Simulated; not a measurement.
# Screening in SnS2 (P6_3mc), part 2 of 2

How strongly does SnS2 (P6_3mc) screen? Routes: perturbation theory, a sum over states and the RPA step of G0W0.

Linear response on LDA, plane waves, PAW. Known limits of the many-body steps: not at the basis limit; no spin-orbit coupling; coarse k mesh.

So far. Step 2 (Response to a homogeneous field): One over ε∞ averages 0.12, well under the quarter of exact exchange in PBE0, which by this rule of thumb may open the gap too far. Step 3 (Independent-particle spectrum): The sum gives ε∞ = 9.98 and 10.05 without local fields.

### Step 3. Independent-particle spectrum (continued)

Level of this step: independent-particle optics on LDA, plane waves, PAW.

Independent particles, no local fields, Gaussian width 0.2 eV. Table of ε₁ by photon energy:

| photon energy (eV) | xx=yy | zz |
| --- | --- | --- |
| 0.0 | 9.95 | 10.0 |
| 2.5 | 14.1 | 9.43 |
| 5.0 | 3.14 | 9.70 |
| 7.5 | -2.96 | -4.48 |
| 10.0 | -2.52 | -2.62 |
| 12.5 | -1.17 | -1.25 |
| 15.0 | -0.645 | -0.641 |
| 17.5 | -0.0930 | -0.0573 |
| 20.0 | 0.215 | 0.199 |
| 22.5 | 0.477 | 0.480 |
| 25.0 | 0.741 | 0.794 |

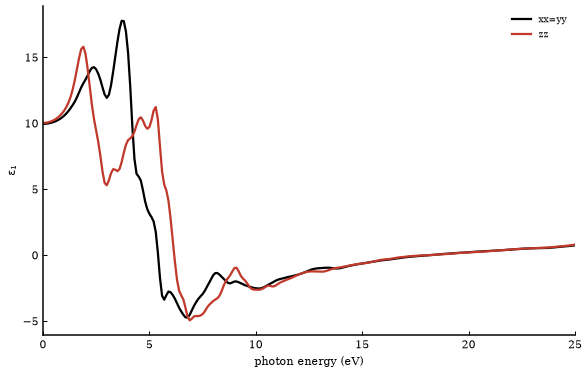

ε₁, plotted against photon energy.

### Step 4. RPA screening from the G0W0 run

Now the one-shot GW correction: screening in the RPA, then the self-energy of the levels asked for.

This step: G0W0 on LDA, plane waves, PAW.

input.yaml reads:

```yaml
crystal:
  lattice:
    - [3.6329521129, 0.0, 0.0]
    - [-1.8164760564, 3.1462288205, 0.0]
    - [0.0, 0.0, 11.4301507373]
  atoms:
    - { symbol: Sn, position: [0.3333333333, 0.6666666667, 0.6251043855] }
    - { symbol: Sn, position: [0.6666666667, 0.3333333333, 0.1251043855] }
    - { symbol: S, position: [0.6666666667, 0.3333333333, 0.7532371345] }
    - { symbol: S, position: [0.3333333333, 0.6666666667, 0.2532371345] }
    - { symbol: S, position: [0.0, 0.0, -0.00333952] }
    - { symbol: S, position: [0.0, 0.0, 0.49666048] }
kpoints:
  mp_grid: { grid: [6, 6, 2] }
hamiltonian:
  xc: lda
scf:
  occupations: { method: fixed }
gw:
  n_empty_bands: 839
  ecut_chi: 200.0
  qp_bands: [v2, c2]
  qp_kpoints: band_edges
  screening: { model: contour_deformation }
```

On the command line:

```sh
dft run input.yaml --threads 3 --pin off --max-ram 92160MiB --backend cuda --events-out ev --progress --plain --runs-dir out --devices 1 --max-vram 13GiB
```

Numbers of over 12 decimals in the logs are rounded to 6 here.

Output:

```text
GPUs: using 1 of 1 available (devices: 1).
[...]
GPU FFT provider: cuFFT
GPU libraries: cuBLAS 13.8.2, cuFFT 12.4.0, cuSOLVER 12.3.4
Crystal: 6 atoms, lattice volume = 130.648 Å³
Basis set: ecut = 420 eV, 2499 PW (Γ)
Bands: 32, of which v1, the nominal top of the filled ones, is band 26 counted from 1 (25 counted from 0)
Symmetry: 12 space group operations
[...]
k-points: 14 of 72
[...]
1    28      9.4229   -12.5015    -3.8821   -16.7211  0.7637     9.7623     9.7605  root
[...]
12    25      5.7740   -17.4591     2.1231   -14.8118  0.7151     5.2398     5.2499  root
    12    26      6.5831   -18.2943     1.8533   -15.8838  0.7306     6.0186     6.0260  root
    12    27      9.3950   -11.6289    -4.0408   -16.0236  0.7477     9.7514     9.7488  root
    12    28      9.3950   -11.6289    -4.0408   -16.0236  0.7477     9.7514     9.7488  root
[key lines of the parts left out:]
SCF converged after 7 iterations
Free energy (F): -15239.583580 eV
Fermi energy:    6.978454 eV
```

Run time: 1.8 min. Hardware: 1 × NVIDIA H100 80GB HBM3 (shared by 6 runs) with 3 threads of AMD EPYC 7R13 (Zen 3), shared host; peak memory 3.2 GiB; 3.1 min of CPU time.

Numbers from this step:

```
bands summed                                 : 865
RPA ε∞ on this mesh (eigenvalues)            : 7.867, 9.532, 9.532
plane waves in the screening matrix          : 837
G0W0 gap on the mesh                         : 1.733 eV
k of the valence top                         : 0, 0, 0
k of the conduction bottom                   : 0, -0.5, 0
starting gap on the mesh                     : 0.8468 eV
least direct G0W0 gap on the computed points : 2.088 eV
```

The gap on the mesh goes from 0.85 eV to 1.73 eV, a correction of +0.89 eV. Between the two edge states, bare exchange in place of the xc potential would open the gap by 6.24 eV, and correlation takes back 5.36 eV.

Mean over the mesh in bins of 0.25 1/Å. Static inverse dielectric function, diagonal against length of q+G:

| length of q+G (Å⁻¹) | static inverse dielectric function, diagonal |
| --- | --- |
| 0.32 | 0.148 |
| 0.73 | 0.235 |
| 1.24 | 0.382 |
| 1.76 | 0.534 |
| 2.50 | 0.704 |
| 3.00 | 0.782 |
| 3.50 | 0.841 |
| 4.01 | 0.889 |
| 4.50 | 0.924 |
| 5.00 | 0.948 |
| 5.76 | 0.970 |
| 6.25 | 0.980 |
| 6.75 | 0.986 |
| 7.19 | 0.991 |

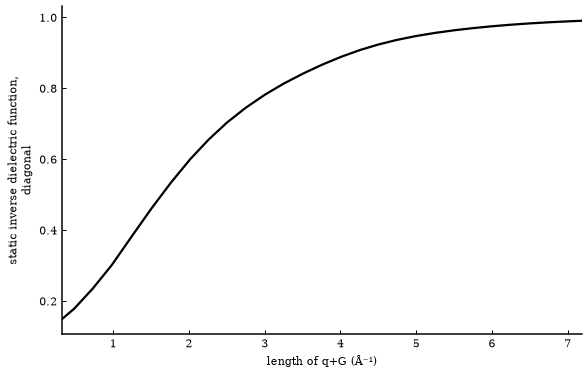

Static inverse dielectric function, diagonal against length of q+G.

### Step 5. The values together

Times are wall times on 1 × NVIDIA H100 80GB HBM3 (shared by 6 runs) with 3 threads of AMD EPYC 7R13 (Zen 3), shared host, good to a factor of about two.

| method | mesh | ε∞, low | middle | high | mean | time |
| --- | --- | --- | --- | --- | --- | --- |
| perturbation theory (local fields and xc kernel) | 6×6×2 (response on 400 points) | 7.67 | 9.24 | 9.24 | 8.71 | 38 s |
| sum over states (no local fields) | 12×12×2 | 9.98 | 9.98 | 10.05 | 10.00 | 43 s |
| RPA with local fields, on the GW mesh | 6×6×2 | 7.87 | 9.53 | 9.53 | 8.98 | 1.8 min |

### Step 6. Summary of results

| Item | Value |
| --- | --- |
| perturbation theory (local fields and xc kernel) | 7.67, 9.24, 9.24 |
| sum over states (no local fields) | 9.98, 9.98, 10.05 |
| RPA with local fields, on the GW mesh | 7.87, 9.53, 9.53 |

In words: Mean Born effective charge: Sn1 3.92, S3 -1.96, S5 -1.95 e. The ε₂ (xx=yy) has its highest peak at 4.2 eV. The loss function (xx=yy) has its highest peak at 18.5 eV. The sum without local fields gives 10.00 in the mean against 8.71 by perturbation theory; local fields lower ε∞ and the xc kernel gives part of it back, though the sum also carries the error of its own mesh. The RPA values on the 6×6×2 mesh average 1.03 times those of perturbation theory (means 8.98 and 8.71, which can hide unlike anisotropies). Without the xc kernel RPA should lie a little lower; it lies higher here. Perturbation theory sums its response on a denser mesh of its own, so the coarser sum of the GW run is the likely cause. LDA usually puts the gap too low, which tends to raise ε∞. Ions are clamped, so the lattice part of the static constant is not in these numbers.

[Paths, hosts, dates, memory and timing lines, banners, echoed tables and standing remarks are left out of the program output.]

[Logs are printed without paths, hosts, clocks, repeated set-up lines and the standing remarks that a program may print on its own settings, such as how far it seeks lower states.]

[Runs of the session that timed out or met a known fault of the program may be left out.]

[Cells called generated may have been cut or substituted from an entry of the Crystallography Open Database or the Materials Project.]

[Hosts, paths, dates, database ids (printed as entryN), source tags and the programs' standing remarks are cut or masked in the printed files.]
